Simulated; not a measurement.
# Counting the atoms in a cell of SrBrF

SrBrF (space group P4/nmm, No. 129), a = 4.117 Å and c = 7.136 Å. The picture shows the structure after relaxing cell and atoms with LDA.

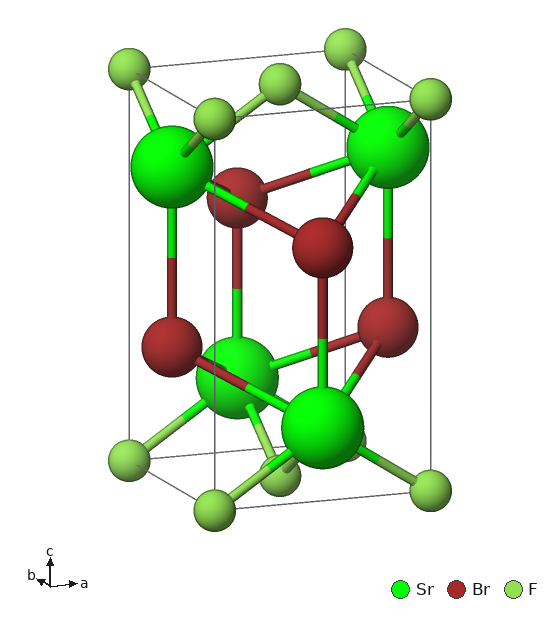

An atom on a face belongs half to this cell, one on an edge a quarter and one at a corner an eighth, since the neighbouring cells share it. That gives:

| element | place | drawn | share of each | atoms |
| --- | --- | --- | --- | --- |
| Sr | on a face | 4 | 1/2 | 2 |
| Br | on a face | 4 | 1/2 | 2 |
| F | at a corner | 8 | 1/8 | 1 |
| F | on a face | 2 | 1/2 | 1 |

So the cell holds 2 Sr, 2 Br and 2 F, which is two formula units of SrBrF.

Its volume is 120.96 Å³ and the atoms in it weigh 373.04 u, so the density is 373.04 × 1.6605 / 120.96 = 5.12 g/cm³.

Whether SrBrF takes this structure at room conditions isn't tested here.

Cost of the run (cell relaxation, LDA, SrBrF, 6 atoms, k-mesh 6×6×4, cutoff 420 eV): 41 s of wall time on 1 thread of Arm Neoverse V2, shared host.
